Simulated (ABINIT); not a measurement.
# Ag3SI (Pm-3m): G0W0 with ABINIT, start to end, part 2 of 3

Wanted: ground state, empty states, screening and self-energy for Ag3SI (Pm-3m).

ABINIT 10.8.3; PBEsol and many-body steps on it, plane waves. Known limits of the many-body steps: not at the basis limit; d shell near the gap, gap tends to lie low; no spin-orbit coupling; coarse k mesh.

So far. Step 2 (Ground state): The gap is indirect, with the least direct gap 0.23 eV higher.

### 3. Bands along the symmetry lines

Level of this step: DFT, PBEsol, plane waves, norm-conserving pseudopotentials (ABINIT).

The cheap functional maps the bands first; the places of the edges decide which points the dearer methods must see.

File run.abi:

```
acell 3*1.0 Angstrom
rprim 
  4.890000000000 0.000000000000 0.000000000000
  0.000000000000 4.890000000000 0.000000000000
  0.000000000000 0.000000000000 4.890000000000
ntypat 3
znucl 47 16 53
natom 5
typat 1 1 1 2 3
xred 
  0.500000000000 0.500000000000 0.000000000000
  0.000000000000 0.500000000000 0.500000000000
  0.500000000000 0.000000000000 0.500000000000
  0.500000000000 0.500000000000 0.500000000000
  0.000000000000 0.000000000000 0.000000000000
pp_dirpath "pseudos"
pseudos "Ag.upf, S.upf, I.upf"
ecut 37
iscf -2
irdden 1
kptopt 0
nkpt 50
kpt 
  0.00000000 0.00000000 0.00000000
  0.00000000 0.06250000 0.00000000
  0.00000000 0.12500000 0.00000000
  0.00000000 0.18750000 0.00000000
  0.00000000 0.25000000 0.00000000
  0.00000000 0.31250000 0.00000000
  0.00000000 0.37500000 0.00000000
  0.00000000 0.43750000 0.00000000
  0.00000000 0.50000000 0.00000000
  0.06250000 0.50000000 0.00000000
  0.12500000 0.50000000 0.00000000
  0.18750000 0.50000000 0.00000000
  0.25000000 0.50000000 0.00000000
  0.31250000 0.50000000 0.00000000
  0.37500000 0.50000000 0.00000000
  0.43750000 0.50000000 0.00000000
  0.50000000 0.50000000 0.00000000
  0.43750000 0.43750000 0.00000000
  0.37500000 0.37500000 0.00000000
  0.31250000 0.31250000 0.00000000
  0.25000000 0.25000000 0.00000000
  0.18750000 0.18750000 0.00000000
  0.12500000 0.12500000 0.00000000
  0.06250000 0.06250000 0.00000000
  0.00000000 0.00000000 0.00000000
  0.06250000 0.06250000 0.06250000
  0.12500000 0.12500000 0.12500000
  0.18750000 0.18750000 0.18750000
  0.25000000 0.25000000 0.25000000
  0.31250000 0.31250000 0.31250000
  0.37500000 0.37500000 0.37500000
  0.43750000 0.43750000 0.43750000
  0.50000000 0.50000000 0.50000000
  0.43750000 0.50000000 0.43750000
  0.37500000 0.50000000 0.37500000
  0.31250000 0.50000000 0.31250000
  0.25000000 0.50000000 0.25000000
  0.18750000 0.50000000 0.18750000
  0.12500000 0.50000000 0.12500000
  0.06250000 0.50000000 0.06250000
  0.00000000 0.50000000 0.00000000
  0.50000000 0.50000000 0.50000000
  0.50000000 0.50000000 0.43750000
  0.50000000 0.50000000 0.37500000
  0.50000000 0.50000000 0.31250000
  0.50000000 0.50000000 0.25000000
  0.50000000 0.50000000 0.18750000
  0.50000000 0.50000000 0.12500000
  0.50000000 0.50000000 0.06250000
  0.50000000 0.50000000 0.00000000
istwfk *1
nband 42
nbdbuf 2
tolwfr 1e-08
nstep 40
prtwf 0
prtvol 0
indata_prefix "in"
outdata_prefix "out"
tmpdata_prefix "tmp"
```

On the command line:

```console
$ OMP_NUM_THREADS=1 mpirun -n 4 abinit run.abi > log
```

Numbers of over 12 decimals in the logs are rounded to 6 here.

Output:

```text
.Version 10.8.3 of ABINIT. v10.8.2 released Aug 2026.

 Symmetries : space group Pm -3 m (#221); Bravais cP (primitive cubic)
[... echo of the input left out ...]
== DATASET  1 ==================================================================
-   mpi_nproc: 4, omp_nthreads: 1 (-1 if OMP is not activated)

--- !DatasetInfo
iteration_state: {dtset: 1, }
dimensions: {natom: 5, nkpt: 50, mband: 42, nsppol: 1, nspinor: 1, nspden: 1, mpw: 8518, }
cutoff_energies: {ecut:  37.0, pawecutdg:  -1.0, }
electrons: {nelect:   7.00000000E+01, charge:   0.00000000E+00, occopt:   1.00000000E+00, tsmear:   1.00000000E-02, }

 Real(R)+Recip(G) space primitive vectors, cartesian coordinates (Bohr,Bohr^-1):
 R(1)=  9.2407608  0.0000000  0.0000000  G(1)=  0.1082162  0.0000000  0.0000000
 R(2)=  0.0000000  9.2407608  0.0000000  G(2)=  0.0000000  0.1082162  0.0000000
 R(3)=  0.0000000  0.0000000  9.2407608  G(3)=  0.0000000  0.0000000  0.1082162
 Unit cell volume ucvol=  7.8908389E+02 bohr^3
 Angles (23,13,12)=  9.00000000E+01  9.00000000E+01  9.00000000E+01 degrees

 getcut: wavevector=  0.0000  0.0000  0.0000  ngfft=  54  54  54
         ecut(hartree)=     37.000   => boxcut(ratio)=   2.13413

--- Pseudopotential description ------------------------------------------------
- Ag Generated using ONCVPSP code by D. R. Hamann
- 47.00000  19.00000  180301                  znucl, zion, pspdat
12 -116133 2 -1 1538                          pspcod,pspxc,lmax,lloc,mmax
     nproj     2     2     2
  pspatm : epsatm=   27.64581140
         --- l  ekb(1:nproj) -->
             0    9.559407   -0.398585
             1    3.418858   -0.136622
             2   -1.644397   -0.401551
 pspatm: atomic psp has been read  and splines computed

- S Generated using ONCVPSP code by D. R. Hamann
- 16.00000   6.00000  180301                  znucl, zion, pspdat
12 -116133 2 -1 1146                          pspcod,pspxc,lmax,lloc,mmax
     nproj     2     2     2
  pspatm : epsatm=    8.71840686
         --- l  ekb(1:nproj) -->
[...]
pspatm: atomic psp has been read  and splines computed

- I Generated using ONCVPSP code by D. R. Hamann
- 53.00000   7.00000  180301                  znucl, zion, pspdat
12 -116133 2 -1 1182                          pspcod,pspxc,lmax,lloc,mmax
     nproj     2     2     2
  pspatm : epsatm=   18.14238455
         --- l  ekb(1:nproj) -->
[...]
pspatm: atomic psp has been read  and splines computed

--------------------------------------------------------------------------------

================================================================================
 prteigrs : about to open file out_EIG
 Non-SCF case, kpt    1 (  0.00000  0.00000  0.00000), residuals and eigenvalues=
  2.81E-09  2.44E-09  7.09E-09  2.63E-09  4.13E-09  8.92E-09  3.89E-09  3.31E-09
  9.80E-09  2.60E-09  5.02E-09  6.70E-09  2.46E-09  3.11E-09  3.94E-09  4.94E-09
[...]
Non-SCF case, kpt   49 (  0.50000  0.50000  0.06250), residuals and eigenvalues=
[...]
Non-SCF case, kpt   50 (  0.50000  0.50000  0.00000), residuals and eigenvalues=
[...]
1.1590E-01  1.5756E-01  1.8370E-01  2.1113E-01  2.1113E-01  2.4437E-01
  2.7948E-01  3.7740E-01  3.7740E-01  4.4928E-01  4.4928E-01  4.9339E-01

--- !ResultsGS
iteration_state: {dtset: 1, }
comment   : Summary of ground state results
lattice_vectors:
- [  9.2407608,   0.0000000,   0.0000000, ]
- [  0.0000000,   9.2407608,   0.0000000, ]
- [  0.0000000,   0.0000000,   9.2407608, ]
lattice_lengths: [   9.24076,    9.24076,    9.24076, ]
lattice_angles: [ 90.000,  90.000,  90.000, ] # degrees, (23, 13, 12)
lattice_volume:   7.8908389E+02
convergence: {deltae:  0.000E+00, res2:  0.000E+00, residm:  9.998E-09, diffor:  0.000E+00, }
etotal    :  -4.88658637E+02
entropy   :   0.00000000E+00
fermie    :   2.11133888E-01
cartesian_stress_tensor: null
pressure_GPa: null
xred      :
- [  5.0000E-01,   5.0000E-01,   0.0000E+00, Ag]
- [  0.0000E+00,   5.0000E-01,   5.0000E-01, Ag]
- [  5.0000E-01,   0.0000E+00,   5.0000E-01, Ag]
- [  5.0000E-01,   5.0000E-01,   5.0000E-01,  S]
- [  0.0000E+00,   0.0000E+00,   0.0000E+00,  I]
cartesian_forces: null
force_length_stats: {min: null, max: null, mean: null, }

 Integrated electronic density in atomic spheres:
 ------------------------------------------------
 Atom  Sphere_radius  Integrated_density
[...]
================================================================================

 ----iterations are completed or convergence reached----

 Mean square residual over all n,k,spin=   58.142E-10; max=  99.982E-10
 reduced coordinates (array xred) for    5 atoms
[...]
0.500000000000      0.500000000000      0.500000000000
       0.000000000000      0.000000000000      0.000000000000

 cartesian coordinates (angstrom) at end:
    1      2.445000     2.445000     0.000000
    2      0.000000     2.445000     2.445000
    3      2.445000     0.000000     2.445000
    4      2.445000     2.445000     2.445000
    5      0.000000     0.000000     0.000000
 length scales=  1.889726125908  1.889726125908  1.889726125908 bohr
              =  1.000000000000  1.000000000000  1.000000000000 angstroms
 prteigrs : about to open file out_EIG
 Eigenvalues (hartree) for nkpt=  50  k points:
 kpt#   1, nband= 42, wtk=  1.00000, kpt=  0.0000  0.0000  0.0000 (reduced coord)
[...]
kpt#   2, nband= 42, wtk=  1.00000, kpt=  0.0000  0.0625  0.0000 (reduced coord)
[...]
kpt#   3, nband= 42, wtk=  1.00000, kpt=  0.0000  0.1250  0.0000 (reduced coord)
[...]
kpt#  49, nband= 42, wtk=  1.00000, kpt=  0.5000  0.5000  0.0625 (reduced coord)
[...]
0.44863    0.49271
 kpt#  50, nband= 42, wtk=  1.00000, kpt=  0.5000  0.5000  0.0000 (reduced coord)
[...]
0.08765    0.08925    0.09069    0.09152    0.09654    0.11590    0.11590    0.15756
   0.18370    0.21113    0.21113    0.24437    0.27948    0.37740    0.37740    0.44928
   0.44928    0.49339

== END DATASET(S) ==============================================================
================================================================================

 -outvars: echo values of variables after computation  --------
            nband          42
             nkpt          50
          spgroup         221
 [... the other variables as echoed above ...]

 Calculation completed.
```

Run time: 2 min. Hardware: 4 MPI ranks of Arm Neoverse V2, shared host; peak memory 0.57 GiB.

This step gave:

- gap: 0.6743 eV
- k of the valence top: 0.5, 0.5, 0
- k of the conduction bottom: 0, 0, 0
- least direct gap: 0.9045 eV

The gap is 0.674 eV, as in the run before at this level.

Electronic bands along the path, in eV, zero at the top of the highest filled band:

```
    point  band 32  band 33  band 34  band 35  band 36  band 37  band 38  band 39
        Γ    -2.85    -1.69    -1.69    -1.69     0.67     1.96     1.96     7.60
        X    -2.11    -1.74    -1.24    -1.24     2.54     3.25     4.29     4.40
        M    -1.46    -0.75     0.00     0.00     0.90     1.86     4.52     4.52
        Γ    -2.85    -1.69    -1.69    -1.69     0.67     1.96     1.96     7.60
        R    -2.92    -1.07    -1.07    -1.07     4.89     4.89     4.89     5.29
        X    -2.11    -1.74    -1.24    -1.24     2.54     3.25     4.29     4.40
jump to R    -2.92    -1.07    -1.07    -1.07     4.89     4.89     4.89     5.29
        M    -1.46    -0.75     0.00     0.00     0.90     1.86     4.52     4.52
```

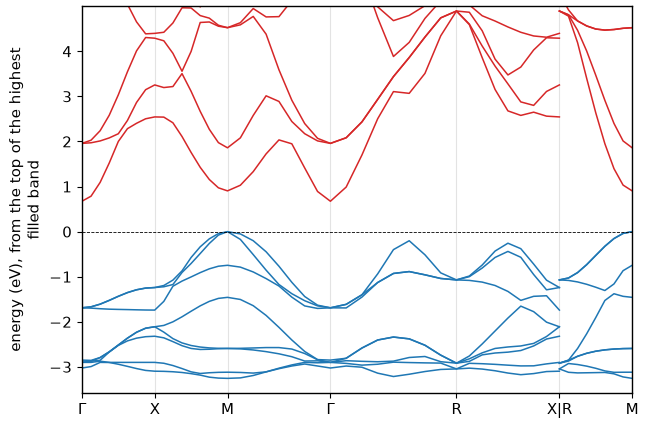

Electronic bands along the path; lines of filled and empty bands in two colours.

### 4. Empty states on the mesh, 2×2×2 mesh, 122 bands

The sums over transitions need many empty states on a uniform mesh; this step solves for them.

File run.abi:

```
acell 3*1.0 Angstrom
rprim 
  4.890000000000 0.000000000000 0.000000000000
  0.000000000000 4.890000000000 0.000000000000
  0.000000000000 0.000000000000 4.890000000000
ntypat 3
znucl 47 16 53
natom 5
typat 1 1 1 2 3
xred 
  0.500000000000 0.500000000000 0.000000000000
  0.000000000000 0.500000000000 0.500000000000
  0.500000000000 0.000000000000 0.500000000000
  0.500000000000 0.500000000000 0.500000000000
  0.000000000000 0.000000000000 0.000000000000
pp_dirpath "pseudos"
pseudos "Ag.upf, S.upf, I.upf"
ecut 37
ngkpt 2 2 2
nshiftk 1
shiftk 0 0 0
kptopt 1
chksymbreak 0
iscf -2
irdden 1
istwfk *1
nband 122
nbdbuf 10
tolwfr 1e-09
nstep 60
prtvol 0
indata_prefix "in"
outdata_prefix "out"
tmpdata_prefix "tmp"
```

Output:

```text
.Version 10.8.3 of ABINIT. v10.8.2 released Aug 2026.

 Symmetries : space group Pm -3 m (#221); Bravais cP (primitive cubic)
[... echo of the input left out ...]
== DATASET  1 ==================================================================
-   mpi_nproc: 4, omp_nthreads: 1 (-1 if OMP is not activated)

--- !DatasetInfo
iteration_state: {dtset: 1, }
dimensions: {natom: 5, nkpt: 4, mband: 122, nsppol: 1, nspinor: 1, nspden: 1, mpw: 8480, }
cutoff_energies: {ecut:  37.0, pawecutdg:  -1.0, }
electrons: {nelect:   7.00000000E+01, charge:   0.00000000E+00, occopt:   1.00000000E+00, tsmear:   1.00000000E-02, }

 Real(R)+Recip(G) space primitive vectors, cartesian coordinates (Bohr,Bohr^-1):
 R(1)=  9.2407608  0.0000000  0.0000000  G(1)=  0.1082162  0.0000000  0.0000000
 R(2)=  0.0000000  9.2407608  0.0000000  G(2)=  0.0000000  0.1082162  0.0000000
 R(3)=  0.0000000  0.0000000  9.2407608  G(3)=  0.0000000  0.0000000  0.1082162
 Unit cell volume ucvol=  7.8908389E+02 bohr^3
 Angles (23,13,12)=  9.00000000E+01  9.00000000E+01  9.00000000E+01 degrees

 getcut: wavevector=  0.0000  0.0000  0.0000  ngfft=  54  54  54
         ecut(hartree)=     37.000   => boxcut(ratio)=   2.13413

--- Pseudopotential description ------------------------------------------------
- Ag Generated using ONCVPSP code by D. R. Hamann
- 47.00000  19.00000  180301                  znucl, zion, pspdat
12 -116133 2 -1 1538                          pspcod,pspxc,lmax,lloc,mmax
     nproj     2     2     2
  pspatm : epsatm=   27.64581140
         --- l  ekb(1:nproj) -->
             0    9.559407   -0.398585
             1    3.418858   -0.136622
             2   -1.644397   -0.401551
 pspatm: atomic psp has been read  and splines computed

- S Generated using ONCVPSP code by D. R. Hamann
- 16.00000   6.00000  180301                  znucl, zion, pspdat
12 -116133 2 -1 1146                          pspcod,pspxc,lmax,lloc,mmax
     nproj     2     2     2
  pspatm : epsatm=    8.71840686
         --- l  ekb(1:nproj) -->
[...]
pspatm: atomic psp has been read  and splines computed

- I Generated using ONCVPSP code by D. R. Hamann
- 53.00000   7.00000  180301                  znucl, zion, pspdat
12 -116133 2 -1 1182                          pspcod,pspxc,lmax,lloc,mmax
     nproj     2     2     2
  pspatm : epsatm=   18.14238455
         --- l  ekb(1:nproj) -->
[...]
pspatm: atomic psp has been read  and splines computed

--------------------------------------------------------------------------------

================================================================================
 prteigrs : about to open file out_EIG
 Non-SCF case, kpt    1 (  0.00000  0.00000  0.00000), residuals and eigenvalues=
  3.76E-10  2.66E-10  3.57E-10  2.52E-10  6.59E-10  7.03E-10  3.88E-10  6.82E-10
  6.24E-10  3.73E-10  3.61E-10  8.63E-10  2.69E-10  1.75E-10  2.17E-10  3.05E-10
  7.30E-10  3.73E-10  5.21E-10  9.67E-10  1.71E-10  5.46E-10  2.18E-10  3.17E-10
[...]
1.70E-05  3.17E-04
 -3.1318E+00 -3.1318E+00 -3.1318E+00 -1.7942E+00 -1.7942E+00 -1.7942E+00
 -1.7904E+00 -1.7904E+00 -1.7904E+00 -1.7903E+00 -1.7903E+00 -1.7903E+00
 -2.9893E-01 -2.3557E-01  5.3029E-02  5.3029E-02  5.3029E-02  6.6265E-02
[...]
1.5577E+00  1.5577E+00  1.5577E+00  1.6717E+00  1.6717E+00  1.6717E+00
  1.6794E+00  1.6794E+00  1.6794E+00  1.7700E+00  1.7956E+00  1.7961E+00
  1.8259E+00  1.8262E+00
 prteigrs : prtvol=0 or 1, do not print more k-points.

--- !ResultsGS
iteration_state: {dtset: 1, }
comment   : Summary of ground state results
lattice_vectors:
- [  9.2407608,   0.0000000,   0.0000000, ]
- [  0.0000000,   9.2407608,   0.0000000, ]
- [  0.0000000,   0.0000000,   9.2407608, ]
lattice_lengths: [   9.24076,    9.24076,    9.24076, ]
lattice_angles: [ 90.000,  90.000,  90.000, ] # degrees, (23, 13, 12)
lattice_volume:   7.8908389E+02
convergence: {deltae:  0.000E+00, res2:  0.000E+00, residm:  9.971E-10, diffor:  0.000E+00, }
etotal    :  -4.88658637E+02
entropy   :   0.00000000E+00
fermie    :   2.11133888E-01
cartesian_stress_tensor: null
pressure_GPa: null
xred      :
- [  5.0000E-01,   5.0000E-01,   0.0000E+00, Ag]
- [  0.0000E+00,   5.0000E-01,   5.0000E-01, Ag]
- [  5.0000E-01,   0.0000E+00,   5.0000E-01, Ag]
- [  5.0000E-01,   5.0000E-01,   5.0000E-01,  S]
- [  0.0000E+00,   0.0000E+00,   0.0000E+00,  I]
cartesian_forces: null
force_length_stats: {min: null, max: null, mean: null, }

 Integrated electronic density in atomic spheres:
 ------------------------------------------------
 Atom  Sphere_radius  Integrated_density
[...]
================================================================================

 ----iterations are completed or convergence reached----

 Mean square residual over all n,k,spin=   50.834E-11; max=  99.708E-11
 reduced coordinates (array xred) for    5 atoms
[...]
0.500000000000      0.500000000000      0.500000000000
       0.000000000000      0.000000000000      0.000000000000

 cartesian coordinates (angstrom) at end:
    1      2.445000     2.445000     0.000000
    2      0.000000     2.445000     2.445000
    3      2.445000     0.000000     2.445000
    4      2.445000     2.445000     2.445000
    5      0.000000     0.000000     0.000000
 length scales=  1.889726125908  1.889726125908  1.889726125908 bohr
              =  1.000000000000  1.000000000000  1.000000000000 angstroms
 prteigrs : about to open file out_EIG
 Eigenvalues (hartree) for nkpt=   4  k points:
 kpt#   1, nband=122, wtk=  0.12500, kpt=  0.0000  0.0000  0.0000 (reduced coord)
[...]
1.51850    1.52169    1.52169    1.52169    1.55775    1.55775    1.55775    1.67168
   1.67168    1.67168    1.67940    1.67940    1.67940    1.77004    1.79563    1.79614
   1.82591    1.82621
 prteigrs : prtvol=0 or 1, do not print more k-points.

== END DATASET(S) ==============================================================
================================================================================

 -outvars: echo values of variables after computation  --------
            nband         122
             nkpt           4
          spgroup         221
 [... the other variables as echoed above ...]

 Calculation completed.
```

Wall time 38 s (4 MPI ranks); peak memory 0.41 GiB; 2.5 min of CPU time.

Numbers from this step:

```
gap                                                           : 0.6743 eV
k of the valence top                                          : 0.5, 0.5, 0
k of the conduction bottom                                    : 0, 0, 0
least direct gap                                              : 0.9045 eV
k points computed                                             : 4
lowest point of the top converged band, above the valence top : 37.00 eV
```

On this mesh the gap is 0.674 eV.

### 5. Screening, 2×2×2 mesh, 112 bands, screening to 106.1 eV

The RPA dielectric matrix is built and inverted for each q.

This step: RPA screening on PBEsol, plane waves, norm-conserving pseudopotentials.

run.abi, as its differences from that of step 4:

```diff
@@ -23,10 +23,11 @@
 chksymbreak 0
-iscf -2
-irdden 1
 istwfk *1
-nband 122
-nbdbuf 10
-tolwfr 1e-09
-nstep 60
-prtvol 0
+occopt 1
+irdwfk 1
+optdriver 3
+nband 112
+ecuteps 3.9
+inclvkb 2
+awtr 1
+symchi 1
 indata_prefix "in"
```

Output:

```text
.Version 10.8.3 of ABINIT. v10.8.2 released Aug 2026.

 Symmetries : space group Pm -3 m (#221); Bravais cP (primitive cubic)
[... echo of the input left out ...]
== DATASET  1 ==================================================================
-   mpi_nproc: 4, omp_nthreads: 1 (-1 if OMP is not activated)

--- !DatasetInfo
iteration_state: {dtset: 1, }
dimensions: {natom: 5, nkpt: 4, mband: 112, nsppol: 1, nspinor: 1, nspden: 1, mpw: 8480, }
cutoff_energies: {ecut:  37.0, pawecutdg:  -1.0, }
electrons: {nelect:   7.00000000E+01, charge:   0.00000000E+00, occopt:   1.00000000E+00, tsmear:   1.00000000E-02, }

 SCREENING: Calculation of the susceptibility and dielectric matrices

 Based on a program developped by R.W. Godby, V. Olevano, G. Onida, and L. Reining.
 Incorporated in ABINIT by V. Olevano, G.-M. Rignanese, and M. Torrent.
.Using double precision arithmetic ; gwpc =  8

[... cell and pseudopotentials left out ...]
--------------------------------------------------------------------------------

 ==== K-mesh for the wavefunctions ====
 Number of points in the irreducible wedge :     4
[... list of points left out ...]
 Together with 48 symmetry operations and time-reversal symmetry
 yields     8 points in the full Brillouin Zone.

 ==== Q-mesh for the screening function ====
 Number of points in the irreducible wedge :     4
[... list of points left out ...]
 Together with 48 symmetry operations and time-reversal symmetry
 yields     8 points in the full Brillouin Zone.

 setmesh: FFT mesh size selected  =    36x   36x   36
          total number of points  =        46656

 vcoul_init : cutoff-mode = AUXILIARY_FUNCTION
 q-points for optical limit:   1
     1)      0.000010    0.000020    0.000030

- screening: taking advantage of time-reversal symmetry
- Maximum band index for partially occupied states nbvw = 35
- Remaining bands to be divided among processors   nbcw = 77
- Number of bands treated by each node ~19

 Number of electrons calculated from density =   70.0000; Expected =   70.0000
 average of density, n =  0.088710
 r_s =    1.3910
 omega_plasma =   28.7305 [eV]

 calculating chi0 at frequencies [eV] :
  1    0.000000E+00    0.000000E+00
  2    0.000000E+00    2.873049E+01

--------------------------------------------------------------------------------
  q-point number  1        q = ( 0.000000, 0.000000, 0.000000) [r.l.u.]
--------------------------------------------------------------------------------
[... chi0 elements left out ...]
 For q-point:  0.000010 0.000020 0.000030
  dielectric constant =  22.4929
  dielectric constant without local fields =  24.0680

  Average fulfillment of the sum rule on Im[epsilon] for q-point    1 :     39.21  [%]
[... wings left out ...]
  q-point number  2        q = ( 0.500000, 0.000000, 0.000000) [r.l.u.]
--------------------------------------------------------------------------------
[... chi0 elements left out ...]
  Average fulfillment of the sum rule on Im[epsilon] for q-point    2 :     46.19  [%]

 [... 2 further q-points ...]
```

Elapsed: 29 s, on 4 MPI ranks; peak memory 1.3 GiB; 2 min of CPU time.

Numbers from this step:

```
ε∞ with local fields, on this mesh, along the program's q direction : 22.49
the same without local fields                                       : 24.07
plasma frequency                                                    : 28.73 eV
plane waves in the screening matrix                                 : 257
```

Local fields lower ε∞ by 7 %. On a Γ-centred mesh this coarse the value itself is usually too large, while a short band sum pulls it down.

(Continued in part 3 of 3.)

[Paths, hosts, dates, memory and timing lines, banners, echoed tables and standing remarks are left out of the program output.]

[Logs are printed without paths, hosts, clocks, repeated set-up lines and the standing remarks that a program may print on its own settings, such as how far it seeks lower states.]

[Runs of the session that timed out or met a known fault of the program may be left out.]

[Hosts, paths, dates, database ids (printed as entryN), source tags and the programs' standing remarks are cut or masked in the printed files.]

[G0W0 gaps are taken among the corrected bands and points alone; a level outside them can change the order at an edge.]

[Where the unnamed code stands beside ABINIT at settings called matched, ABINIT's density can come from a denser mesh and the files from another edition; pairs whose starting gaps differed by over 0.03 eV were left out, so agreement reads better than it is.]
